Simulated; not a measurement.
**GaGe: a listed cell, distorted in several ways**

Aim: see how energy, forces, stress and gap of GaGe answer to moves of single atoms, random distortions, further strains and shifts, distortions that keep the symmetry. Nothing is relaxed unless a step says so.

Method: DFT PBE, scalar-relativistic, plane waves, PAW.

1 further run of the same task is left out (it didn't finish).

**1. The system as given**

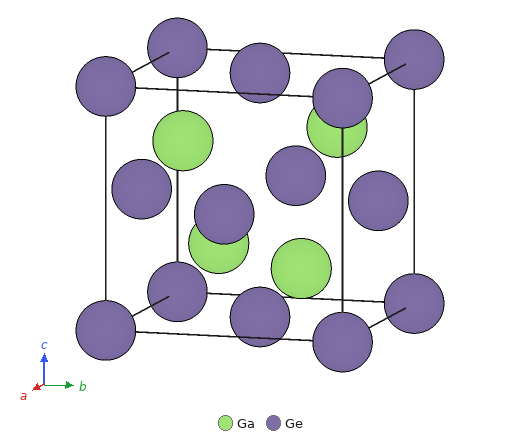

Start, viewed slightly off an axis; gallium green, germanium purple. Atoms on the faces are drawn again on the opposite ones. The cell drawn here is the conventional one.

As a file:

```xyz
2
Lattice="0.0000 2.8978 2.8978 2.8978 0.0000 2.8978 2.8978 2.8978 0.0000" Properties=species:S:1:pos:R:3 pbc="T T T"
Ga    4.3468    4.3468    4.3468
Ge    0.0000    0.0000    0.0000
```

The structure comes from the Materials Project (structure only).

**2. A change within the space group**

What differs from the listed cell: strain xx, yy, zz, yz, xz, xy = +1.9, +1.9, +1.9, +0.0, +0.0, +0.0 %.

input.yaml

```yaml
crystal:
  lattice:
    - [0.0, 2.9529899713, 2.9529899713]
    - [2.9529899713, 0.0, 2.9529899713]
    - [2.9529899713, 2.9529899713, 0.0]
  atoms:
    - { symbol: Ga, position: [0.75, 0.75, 0.75] }
    - { symbol: Ge, position: [0.0, 0.0, 0.0] }
basis:
  ecutwfc: 420
kpoints:
  mp_grid: { grid: [12, 12, 12] }
hamiltonian:
  xc: pbe
scf:
  occupations: { method: gaussian, width: 0.1 }
output:
  forces: true
  stress: true
  eigenvalues: true
```

Command:

```console
> dft run input.yaml --threads 1 --pin off --max-ram 1331MiB --backend cpu --events-out ev --progress --plain --runs-dir out
```

Standard output, shortened:

```text
Warning: RAYON_NUM_THREADS=1 ignored (pool sized by the plan → 1); use --threads N
[...]
Pseudopotentials: kind: paw
Pseudopotential: Ga, paw, valence charge 13, recommended cutoff 420 eV (normal), Ga.paw
Pseudopotential: Ge, paw, valence charge 14, recommended cutoff 420 eV (normal), Ge.paw
Functional definition: PBE
[...]
Crystal: 2 atoms, lattice volume = 51.501 Å³
Basis set: ecut = 420 eV, 965 PW (Γ), exchange–correlation on 60×60×60 points (8 copies of the dense FFT grid, shifted against one another)
Bands: 18, of which v1, the nominal top of the filled ones, is band 14 counted from 1 (13 counted from 0)
Symmetry: 24 space group operations
Space group: F-43m (ITA 216), of the structure as read, at distance tolerance 3.7e-5 Å
k-points: 72 of 1728 (time reversal used)
[...]
SCF iter   1: F=—  HF=-8077.651727 eV  |F-HF|=—  |Δ(HF+E_count)|=         —  Δρ=1.61e-3  dr2=1.70e-3  ethr=1.77e-3  ⟨swp⟩=5.6  Hψ=6041  notcnv=0
[...]
SCF iter   6: F=-8077.651337 eV  HF=-8077.651337 eV  |F-HF|=6.79e-8  |Δ(HF+E_count)|=   1.22e-6  Δρ=1.39e-5  dr2=6.16e-8  ethr=3.70e-10  ⟨swp⟩=3.8  Hψ=5823  notcnv=0
[...]
SCF converged after 6 iterations
Free energy (F): -8077.651337 eV
[...]
E sigma→0 (E₀):  -8077.647598 eV
Entropy (-TS):   -0.007478 eV (-3.739 meV/atom)
Fermi energy:    5.750177 eV
[...]
--- Forces (eV/Å), atoms counted from 1 ---
  atom   1  Ga     0.00000000    -0.00000000    -0.00000000
  atom   2  Ge    -0.00000000    -0.00000000     0.00000000
[...]
--- Stress (GPa, compression-positive) ---
       -2.362024       0.000000       0.000000
        0.000000      -2.362024       0.000000
       -0.000000       0.000000      -2.362024
  P = ⅓ Tr σ = -2.3620 GPa (-23.620 kbar)
--- Band table (eV; the first three rows and the last of 72) ---
  k-point 0: bands = ["-18.1781", "-18.1781", "-18.1781", "-18.1623", "-18.1623", "-8.5281", "-8.5281", "-8.5281", "-8.4778", "-8.4778", "-4.4594", "7.2987", "7.3514", "7.3514", "7.3514", "10.0151", "10.0151", "10.0151"]
[...]
```

Run time: 9.6 s. Hardware: 1 thread of an x86-64 CPU, shared host; peak memory 0.4 GiB.

**3. Changed: ecutrho_ratio 8, mixing.algorithm anderson, mixing.beta 0.2**

Changes to input.yaml since step 2:

```diff
@@ -10,2 +10,3 @@
   ecutwfc: 420
+  ecutrho_ratio: 8
 kpoints:
@@ -16,5 +17,6 @@
   occupations: { method: gaussian, width: 0.1 }
+  mixing: { algorithm: anderson, beta: 0.2 }
 output:
   forces: true
+  eigenvalues: true
   stress: true
-  eigenvalues: true
```

Command:

```console
> dft run input.yaml --threads 1 --pin off --max-ram 1331MiB --backend cpu --events-out ev --progress --plain --runs-dir out
```

Standard output, shortened:

```text
Warning: RAYON_NUM_THREADS=1 ignored (pool sized by the plan → 1); use --threads N
[...]
[... 4 set-up lines as earlier in the session ...]
[...]
Crystal: 2 atoms, lattice volume = 51.501 Å³
Basis set: ecut = 420 eV, 965 PW (Γ), exchange–correlation on 80×80×80 points (8 copies of the dense FFT grid, shifted against one another)
Bands: 18, of which v1, the nominal top of the filled ones, is band 14 counted from 1 (13 counted from 0)
[... 2 set-up lines as earlier in the session ...]
k-points: 72 of 1728 (time reversal used)
[...]
SCF converged after 8 iterations
Stability not checked: this state was not tested for a lower state beside it, because the mixer in use, unlike msr1, does not test its closes by its own steps (another_mixer; see scf.mixing.algorithm and scf.lower_state_search)
Free energy (F): -8077.651322 eV
[...]
E sigma→0 (E₀):  -8077.647583 eV
Entropy (-TS):   -0.007478 eV (-3.739 meV/atom)
Fermi energy:    5.750119 eV
[...]
--- Forces (eV/Å), atoms counted from 1 ---
  atom   1  Ga     0.00000000    -0.00000000    -0.00000000
  atom   2  Ge    -0.00000000     0.00000000    -0.00000000
[...]
--- Stress (GPa, compression-positive) ---
       -2.362356       0.000000       0.000000
        0.000000      -2.362356       0.000000
        0.000000       0.000000      -2.362356
  P = ⅓ Tr σ = -2.3624 GPa (-23.624 kbar)
--- Band table (eV; the first three rows and the last of 72) ---
  k-point 0: bands = ["-18.1780", "-18.1780", "-18.1780", "-18.1623", "-18.1623", "-8.5273", "-8.5273", "-8.5273", "-8.4769", "-8.4769", "-4.4594", "7.2987", "7.3513", "7.3513", "7.3513", "10.0151", "10.0151", "10.0151"]
[...]
```

Run time: 12 s. Hardware: 1 thread of an x86-64 CPU, shared host; peak memory 0.45 GiB.

| run | ending | energy change | pressure (GPa) | gap (eV) | force (eV/Å) | cycles | time |
| --- | --- | --- | --- | --- | --- | --- | --- |
| step 2 | converged | 0 | -2.4 | 0.00 | 0.00 | 6 | 9.6 s |
| variant | converged | 0.0 meV/atom | -2.4 | 0.00 | 0.00 | 8 | 12 s |

Changing the numerical grids and mixing leaves the energy as it was (0.0 meV/atom).

**4. A change within the space group**

Against the listed cell: strain xx, yy, zz, yz, xz, xy = +3.2, +3.2, +3.2, +0.0, +0.0, +0.0 %.

Changes to input.yaml since step 2:

```diff
@@ -2,5 +2,5 @@
   lattice:
-    - [0.0, 2.9529899713, 2.9529899713]
-    - [2.9529899713, 0.0, 2.9529899713]
-    - [2.9529899713, 2.9529899713, 0.0]
+    - [0.0, 2.9903431805, 2.9903431805]
+    - [2.9903431805, 0.0, 2.9903431805]
+    - [2.9903431805, 2.9903431805, 0.0]
   atoms:
```

Command:

```console
> dft run input.yaml --threads 1 --pin off --max-ram 1331MiB --backend cpu --events-out ev --progress --plain --runs-dir out
```

Standard output, shortened:

```text
Warning: RAYON_NUM_THREADS=1 ignored (pool sized by the plan → 1); use --threads N
[...]
[... 4 set-up lines as earlier in the session ...]
[...]
Crystal: 2 atoms, lattice volume = 53.480 Å³
Basis set: ecut = 420 eV, 1037 PW (Γ), exchange–correlation on 60×60×60 points (8 copies of the dense FFT grid, shifted against one another)
Bands: 18, of which v1, the nominal top of the filled ones, is band 14 counted from 1 (13 counted from 0)
[... 1 set-up line as earlier in the session ...]
Space group: F-43m (ITA 216), of the structure as read, at distance tolerance 3.8e-5 Å
k-points: 72 of 1728 (time reversal used)
[...]
SCF iter   1: F=—  HF=-8077.614610 eV  |F-HF|=—  |Δ(HF+E_count)|=         —  Δρ=1.80e-3  dr2=2.20e-3  ethr=1.77e-3  ⟨swp⟩=5.5  Hψ=6035  notcnv=0
[...]
SCF iter   6: F=-8077.614291 eV  HF=-8077.614291 eV  |F-HF|=3.57e-8  |Δ(HF+E_count)|=   1.04e-6  Δρ=1.41e-5  dr2=7.06e-8  ethr=3.70e-10  ⟨swp⟩=3.9  Hψ=5984  notcnv=0
[...]
SCF converged after 6 iterations
Free energy (F): -8077.614291 eV
[...]
E sigma→0 (E₀):  -8077.610347 eV
Entropy (-TS):   -0.007889 eV (-3.945 meV/atom)
Fermi energy:    5.381551 eV
[...]
--- Forces (eV/Å), atoms counted from 1 ---
  atom   1  Ga     0.00000000    -0.00000000    -0.00000000
  atom   2  Ge    -0.00000000     0.00000000    -0.00000000
[...]
--- Stress (GPa, compression-positive) ---
       -3.556030      -0.000000      -0.000000
       -0.000000      -3.556030       0.000000
        0.000000       0.000000      -3.556030
  P = ⅓ Tr σ = -3.5560 GPa (-35.560 kbar)
--- Band table (eV; the first three rows and the last of 72) ---
  k-point 0: bands = ["-18.5597", "-18.5597", "-18.5597", "-18.5459", "-18.5459", "-8.8860", "-8.8860", "-8.8860", "-8.8411", "-8.8411", "-4.6374", "6.5869", "6.9153", "6.9153", "6.9153", "9.5679", "9.5679", "9.5679"]
[...]
```

It took 10 s on 1 thread of an x86-64 CPU, shared host; peak memory 0.4 GiB.

**5. A distortion that keeps the symmetry**

Against the listed cell: strain xx, yy, zz, yz, xz, xy = +2.5, +2.5, +2.5, +0.0, +0.0, +0.0 %.

Changes to input.yaml since step 4:

```diff
@@ -2,5 +2,5 @@
   lattice:
-    - [0.0, 2.9903431805, 2.9903431805]
-    - [2.9903431805, 0.0, 2.9903431805]
-    - [2.9903431805, 2.9903431805, 0.0]
+    - [0.0, 2.9715071945, 2.9715071945]
+    - [2.9715071945, 0.0, 2.9715071945]
+    - [2.9715071945, 2.9715071945, 0.0]
   atoms:
@@ -20 +20,2 @@
   eigenvalues: true
+  populations: true
```

Command:

```console
> dft run input.yaml --threads 1 --pin off --max-ram 1331MiB --backend cpu --events-out ev --progress --plain --runs-dir out
```

Standard output, shortened:

```text
Warning: RAYON_NUM_THREADS=1 ignored (pool sized by the plan → 1); use --threads N
[...]
[... 4 set-up lines as earlier in the session ...]
[...]
Crystal: 2 atoms, lattice volume = 52.476 Å³
Basis set: ecut = 420 eV, 965 PW (Γ), exchange–correlation on 60×60×60 points (8 copies of the dense FFT grid, shifted against one another)
Bands: 18, of which v1, the nominal top of the filled ones, is band 14 counted from 1 (13 counted from 0)
[... 2 set-up lines as earlier in the session ...]
k-points: 72 of 1728 (time reversal used)
[...]
SCF converged after 6 iterations
Free energy (F): -8077.634934 eV
[...]
E sigma→0 (E₀):  -8077.631099 eV
Entropy (-TS):   -0.007670 eV (-3.835 meV/atom)
Fermi energy:    5.565861 eV
[...]
--- Forces (eV/Å), atoms counted from 1 ---
  atom   1  Ga     0.00000000    -0.00000000     0.00000000
  atom   2  Ge    -0.00000000    -0.00000000    -0.00000000
[...]
--- Stress (GPa, compression-positive) ---
       -3.009920      -0.000000       0.000000
       -0.000000      -3.009920       0.000000
       -0.000000       0.000000      -3.009920
  P = ⅓ Tr σ = -3.0099 GPa (-30.099 kbar)
--- Band table (eV; the first three rows and the last of 72) ---
  k-point 0: bands = ["-18.3700", "-18.3700", "-18.3700", "-18.3552", "-18.3552", "-8.7079", "-8.7079", "-8.7079", "-8.6603", "-8.6603", "-4.5489", "6.9412", "7.1321", "7.1321", "7.1321", "9.7906", "9.7906", "9.7906"]
[...]
--- Löwdin populations: 2 sites ---
  site symbol       q [e]
     0     Ga     13.0544
     1     Ge     13.9088
  spilling = 0.001366 (of n_electrons = 27.000000)
```

Wall time 14 s (1 thread of an x86-64 CPU, shared host); peak memory 0.39 GiB.

Site by site:

| atom | Löwdin electrons |
| --- | --- |
| Ga1 | 13.05 |
| Ge2 | 13.91 |

[end of part 1 of 2]
